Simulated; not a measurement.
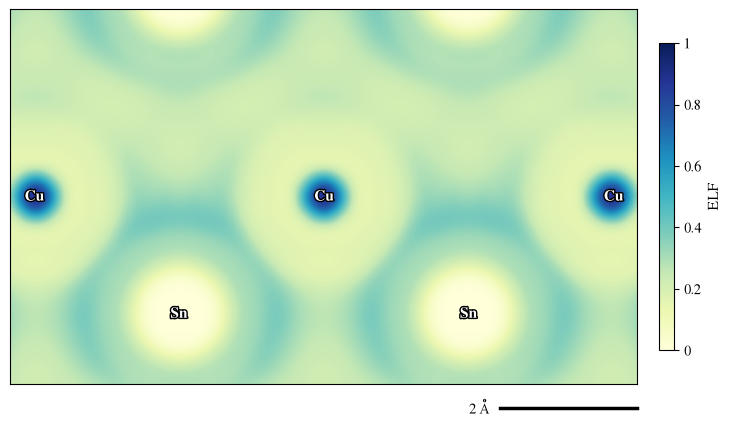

The picture shows: Cu3Sn. Electron localisation function on the (010) plane of the conventional cell.

Space group Pmmn; computed without spin polarisation; PAW files of the earlier set (soft_1).

These are results of DFT LDA, scalar-relativistic, plane waves, PAW, not measurements.

In a PAW calculation such maps are meaningful between the atoms, not at the nuclei.

Q: What does the map show?

A: The section cuts through Cu and Sn sites.
Cu–Sn (2.70 Å): the ELF is about 0.35 at the midpoint.
The features right at Cu lie inside the PAW spheres, where the map follows smoothed inner orbitals and isn't to be read closely.

Q: Does the calculation give a band gap?

A: It is metallic or semimetallic at this level of theory: no gap opens.

Cost: the LDA cell relaxation behind this (8 atoms in its input) took 2 min (wall time) on 8 threads of Intel Xeon Platinum 8488C (Sapphire Rapids), with a peak memory of 2 GiB. The host was shared, and the program was a development build.
